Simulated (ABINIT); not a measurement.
## Quasiparticle gap of Al2O3 (R-3) in ABINIT

How does a plane-wave GW calculation on Al2O3 (R-3) run from the first input to the gap?

Program: ABINIT 10.8.3. Level of theory: LDA and many-body steps on it, plane waves. Results are calculated unless marked as measured.

### 1. Set-up

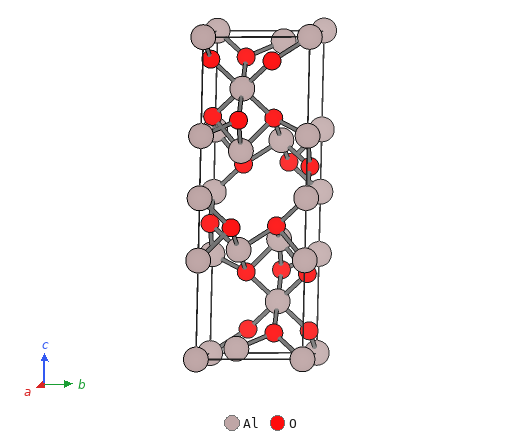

The starting structure, seen slightly off an axis (aluminium light grey, oxygen red). This picture shows the conventional cell, with its axes. Bonds to atoms that aren't drawn are left out. Some periodic images of atoms are drawn too.

The cell and positions are those that the Materials Project relaxed with its own functionals (PBE, PBE+U or r2SCAN), kept fixed. This is not the form that Al2O3 usually takes at ambient conditions.

### 2. Ground state

This step: ABINIT 10.8.3; DFT, LDA, plane waves, norm-conserving pseudopotentials.

The ground-state density comes first.

run.abi

```
acell 3*1.0 Angstrom
rprim 
  2.398800013908 1.384947833785 4.462708699993
  -2.398800013908 1.384947833785 4.462708699993
  0.000000000000 -2.769895667501 4.462708700014
ntypat 2
znucl 13 8
natom 10
typat 1 1 1 1 2 2 2 2 2 2
xred 
  0.000000000000 0.000000000000 0.000000000000
  0.500000000000 0.500000000000 0.500000000000
  0.693198150000 0.693198150000 0.693198150000
  0.306801850000 0.306801850000 0.306801850000
  0.396037710000 0.107972520000 0.720361470000
  0.892027480000 0.279638530000 0.603962290000
  0.279638530000 0.603962290000 0.892027480000
  0.720361470000 0.396037710000 0.107972520000
  0.107972520000 0.720361470000 0.396037710000
  0.603962290000 0.892027480000 0.279638530000
pp_dirpath "pseudos"
pseudos "Al.upf, O.upf"
ecut 36
ngkpt 6 6 6
nshiftk 1
shiftk 0 0 0
kptopt 1
chksymbreak 0
nband 33
occopt 1
tolvrs 1e-10
nstep 60
prtwf 0
optforces 0
optstress 0
indata_prefix "in"
outdata_prefix "out"
tmpdata_prefix "tmp"
```

The run is started by

```bash
$ OMP_NUM_THREADS=1 mpirun -n 8 abinit run.abi > log
```

Numbers of over 12 decimals in the logs are rounded to 6 here.

Output:

```text
.Version 10.8.3 of ABINIT. v10.8.2 released Aug 2026.

 Symmetries : space group R-3 (#148); Bravais hR (rhombohedral)
================================================================================
 Values of the parameters that define the memory need of the present run
     intxc =       0    ionmov =       0      iscf =       7    lmnmax =       6
     lnmax =       6     mgfft =      54  mpssoang =       3    mqgrid =    3001
     natom =      10  nloc_mem =       1    nspden =       1   nspinor =       1
    nsppol =       1      nsym =       6    n1xccc =    2501    ntypat =       2
    occopt =       1   xclevel =       1
-    mband =          33        mffmem =           1         mkmem =           5
       mpw =        6215          nfft =      157464          nkpt =          40
================================================================================
  Rough estimation (10% accuracy) of disk space for files :
================================================================================

--------------------------------------------------------------------------------
------------- Echo of variables that govern the present computation ------------
--------------------------------------------------------------------------------
 -outvars: echo values of preprocessed input variables --------
            acell      1.8897261259E+00  1.8897261259E+00  1.8897261259E+00 Bohr

      chksymbreak           0
             ecut      3.60000000E+01 Hartree
-          fftalg         312

              ixc       -1012
              kpt      0.00000000E+00  0.00000000E+00  0.00000000E+00
                       1.66666667E-01  0.00000000E+00  0.00000000E+00
                       3.33333333E-01  0.00000000E+00  0.00000000E+00
                       5.00000000E-01  0.00000000E+00  0.00000000E+00
                       1.66666667E-01  1.66666667E-01  0.00000000E+00
                       3.33333333E-01  1.66666667E-01  0.00000000E+00
                       5.00000000E-01  1.66666667E-01  0.00000000E+00
                      -3.33333333E-01  1.66666667E-01  0.00000000E+00
                      -1.66666667E-01  1.66666667E-01  0.00000000E+00
   [... 29 further rows ...]
                      -3.33333333E-01  5.00000000E-01  3.33333333E-01
                       5.00000000E-01  5.00000000E-01  5.00000000E-01
         kptrlatt        6    0    0      0    6    0      0    0    6
          kptrlen      5.43969007E+01
P           mkmem           5
            natom          10
            nband          33
            ngfft          54      54      54
             nkpt          40
            nstep          60
             nsym           6
           ntypat           2
              occ      2.000000  2.000000  2.000000  2.000000  2.000000  2.000000
                       2.000000  2.000000  2.000000  2.000000  2.000000  2.000000
                       2.000000  2.000000  2.000000  2.000000  2.000000  2.000000
                       2.000000  2.000000  2.000000  2.000000  2.000000  2.000000
                       0.000000  0.000000  0.000000  0.000000  0.000000  0.000000
[...]
optforces           0
        optstress           0
            prtwf           0
            rprim      2.3988000139E+00  1.3849478338E+00  4.4627087000E+00
[...]
spgroup         148

           tolvrs      1.00000000E-10

             xred      0.0000000000E+00  0.0000000000E+00  0.0000000000E+00
[...]
znucl       13.00000    8.00000

================================================================================

 chkinp: Checking input parameters for consistency.

================================================================================
== DATASET  1 ==================================================================
-   mpi_nproc: 8, omp_nthreads: 1 (-1 if OMP is not activated)

--- !DatasetInfo
iteration_state: {dtset: 1, }
dimensions: {natom: 10, nkpt: 40, mband: 33, nsppol: 1, nspinor: 1, nspden: 1, mpw: 6215, }
cutoff_energies: {ecut:  36.0, pawecutdg:  -1.0, }
electrons: {nelect:   4.80000000E+01, charge:   0.00000000E+00, occopt:   1.00000000E+00, tsmear:   1.00000000E-02, }

 Real(R)+Recip(G) space primitive vectors, cartesian coordinates (Bohr,Bohr^-1):
 R(1)=  4.5330751  2.6171721  8.4332972  G(1)=  0.1103004  0.0636820  0.0395259
 R(2)= -4.5330751  2.6171721  8.4332972  G(2)= -0.1103004  0.0636820  0.0395259
 R(3)=  0.0000000 -5.2343442  8.4332972  G(3)=  0.0000000 -0.1273639  0.0395259
 Unit cell volume ucvol=  6.0030761E+02 bohr^3
 Angles (23,13,12)=  5.43490362E+01  5.43490362E+01  5.43490362E+01 degrees

 getcut: wavevector=  0.0000  0.0000  0.0000  ngfft=  54  54  54
         ecut(hartree)=     36.000   => boxcut(ratio)=   2.01448

--- Pseudopotential description ------------------------------------------------
- Al Generated using ONCVPSP code by D. R. Hamann
- 13.00000   3.00000  180309                  znucl, zion, pspdat
12 -1012 2 -1 1854                            pspcod,pspxc,lmax,lloc,mmax
     nproj     2     2     2
  pspatm : epsatm=    0.57439143
         --- l  ekb(1:nproj) -->
[...]
pspatm: atomic psp has been read  and splines computed

- O Generated using ONCVPSP code by D. R. Hamann
-  8.00000   6.00000  201201                  znucl, zion, pspdat
12 -1012 2 -1 926                             pspcod,pspxc,lmax,lloc,mmax
     nproj     2     2     1
  pspatm : epsatm=    6.27558587
         --- l  ekb(1:nproj) -->
[...]
2   -1.033686
 pspatm: atomic psp has been read  and splines computed

   1.91765189E+03                                ecore*ucvol(ha*bohr**3)
--------------------------------------------------------------------------------

_setup2: Arith. and geom. avg. npw (full set) are    6193.523    6193.514

================================================================================

--- !BeginCycle
iteration_state: {dtset: 1, }
solver: {iscf: 7, nstep: 60, nline: 4, wfoptalg: 0, }
tolerances: {tolvrs: 1.00E-10, }

     iter   Etot(hartree)      deltaE(h)  residm     vres2
 ETOT  1  -108.59888451476    -1.086E+02 1.315E-01 1.624E+03
 ETOT  2  -108.73282129672    -1.339E-01 1.529E-02 1.300E+03
 ETOT  3  -109.16775474876    -4.349E-01 1.332E-02 1.186E+01
 ETOT  4  -109.17126167983    -3.507E-03 4.907E-03 2.103E-01
 ETOT  5  -109.17128212038    -2.044E-05 2.053E-03 1.187E-02
 ETOT  6  -109.17128386858    -1.748E-06 1.350E-03 3.511E-04
 ETOT  7  -109.17128390108    -3.250E-08 1.019E-03 2.627E-06
 ETOT  8  -109.17128390136    -2.874E-10 8.270E-04 3.887E-08
 ETOT  9  -109.17128390137    -5.073E-12 6.055E-04 9.398E-10
 ETOT 10  -109.17128390137    -2.217E-12 4.618E-04 1.926E-11

 At SCF step   10       vres2   =  1.93E-11 < tolvrs=  1.00E-10 =>converged.

--- !ResultsGS
iteration_state: {dtset: 1, }
comment   : Summary of ground state results
lattice_vectors:
- [  4.5330751,   2.6171721,   8.4332972, ]
- [ -4.5330751,   2.6171721,   8.4332972, ]
- [  0.0000000,  -5.2343442,   8.4332972, ]
lattice_lengths: [   9.92567,    9.92567,    9.92567, ]
lattice_angles: [ 54.349,  54.349,  54.349, ] # degrees, (23, 13, 12)
lattice_volume:   6.0030761E+02
convergence: {deltae: -2.217E-12, res2:  1.926E-11, residm:  4.618E-04, diffor:  0.000E+00, }
etotal    :  -1.09171284E+02
entropy   :   0.00000000E+00
fermie    :   1.75346571E-01
cartesian_stress_tensor: null
pressure_GPa: null
xred      :
- [  0.0000E+00,   0.0000E+00,   0.0000E+00, Al]
- [  5.0000E-01,   5.0000E-01,   5.0000E-01, Al]
- [  6.9320E-01,   6.9320E-01,   6.9320E-01, Al]
- [  3.0680E-01,   3.0680E-01,   3.0680E-01, Al]
- [  3.9604E-01,   1.0797E-01,   7.2036E-01,  O]
- [  8.9203E-01,   2.7964E-01,   6.0396E-01,  O]
- [  2.7964E-01,   6.0396E-01,   8.9203E-01,  O]
- [  7.2036E-01,   3.9604E-01,   1.0797E-01,  O]
- [  1.0797E-01,   7.2036E-01,   3.9604E-01,  O]
- [  6.0396E-01,   8.9203E-01,   2.7964E-01,  O]
cartesian_forces: null
force_length_stats: {min: null, max: null, mean: null, }

 Integrated electronic density in atomic spheres:
 ------------------------------------------------
 Atom  Sphere_radius  Integrated_density
[...]
================================================================================

 ----iterations are completed or convergence reached----

 Mean square residual over all n,k,spin=   35.309E-07; max=  46.178E-05
 reduced coordinates (array xred) for   10 atoms
[...]
0.892027480000      0.279638530000      0.603962290000
       0.279638530000      0.603962290000      0.892027480000
       0.720361470000      0.396037710000      0.107972520000
       0.107972520000      0.720361470000      0.396037710000
       0.603962290000      0.892027480000      0.279638530000
 rms dE/dt=  0.0000E+00; max dE/dt=  0.0000E+00; dE/dt below (all hartree)
    1       0.000000000000      0.000000000000      0.000000000000
    2       0.000000000000      0.000000000000      0.000000000000
    3       0.000000000000      0.000000000000      0.000000000000
    4       0.000000000000      0.000000000000      0.000000000000
    5       0.000000000000      0.000000000000      0.000000000000
    6       0.000000000000      0.000000000000      0.000000000000
    7       0.000000000000      0.000000000000      0.000000000000
    8       0.000000000000      0.000000000000      0.000000000000
    9       0.000000000000      0.000000000000      0.000000000000
   10       0.000000000000      0.000000000000      0.000000000000

 cartesian coordinates (angstrom) at end:
[...]
6      1.468999    -0.050216     7.924112
    7     -0.777988    -1.247082     7.924112
    8      0.777988     1.247082     5.464014
    9     -1.468999     0.050216     5.464014
   10     -0.691011     1.297298     7.924112
 length scales=  1.889726125908  1.889726125908  1.889726125908 bohr
              =  1.000000000000  1.000000000000  1.000000000000 angstroms
 prteigrs : about to open file out_EIG
 Fermi (or HOMO) energy (hartree) =   0.17535   Average Vxc (hartree)=  -0.42567
 Eigenvalues (hartree) for nkpt=  40  k points:
 kpt#   1, nband= 33, wtk=  0.00463, kpt=  0.0000  0.0000  0.0000 (reduced coord)
  -0.52069   -0.42925   -0.41595   -0.41595   -0.41542   -0.41542   -0.06985   -0.02861
  -0.01322   -0.01322   -0.00243    0.00976    0.00976    0.06124    0.07138    0.12388
   0.12388    0.13893    0.13893    0.14704    0.14704    0.17363    0.17472    0.17472
   0.39686    0.50148    0.56696    0.59884    0.59971    0.59971    0.62220    0.63792
   0.63797
 prteigrs : prtvol=0 or 1, do not print more k-points.

--- !EnergyTerms
iteration_state     : {dtset: 1, }
comment             : Components of total free energy in Hartree
kinetic             :  7.18734521784136E+01
hartree             :  2.87191602660275E+01
xc                  : -2.99036960069564E+01
Ewald energy        : -8.44268001727451E+01
psp_core            :  3.19444872681603E+00
local_psp           : -8.34933013147135E+01
non_local_psp       : -1.51345475782125E+01
total_energy        : -1.09171283901370E+02
total_energy_eV     : -2.97070197320984E+03
band_energy         : -2.53578939264725E+00

== END DATASET(S) ==============================================================
================================================================================

 -outvars: echo values of variables after computation  --------
           etotal     -1.0917128390E+02
            nband          33
             nkpt          40
          spgroup         148
 [... the other variables as echoed above ...]

 Calculation completed.
```

Wall time 53 s (8 MPI ranks of Arm Neoverse V2, shared host); peak memory 0.86 GiB; 7 min of CPU time.

Numbers from this step:

```
total energy               : -2970.7020 eV
gap                        : 6.028 eV
k of the valence top       : 0.1667, 0.1667, 0.1667
k of the conduction bottom : 0, 0, 0
least direct gap           : 6.045 eV
```

The gap is indirect, with the least direct gap 0.017 eV higher.

(Continued in part 2 of 3.)

[Paths, hosts, dates, memory and timing lines, banners, echoed tables and standing remarks are left out of the program output.]

[Logs are printed without paths, hosts, clocks, repeated set-up lines and the standing remarks that a program may print on its own settings, such as how far it seeks lower states.]

[Runs of the session that timed out or met a known fault of the program may be left out.]

[Hosts, paths, dates, database ids (printed as entryN), source tags and the programs' standing remarks are cut or masked in the printed files.]

[G0W0 gaps are taken among the corrected bands and points alone; a level outside them can change the order at an edge.]

[Where the unnamed code stands beside ABINIT at settings called matched, ABINIT's density can come from a denser mesh and the files from another edition; pairs whose starting gaps differed by over 0.03 eV were left out, so agreement reads better than it is.]
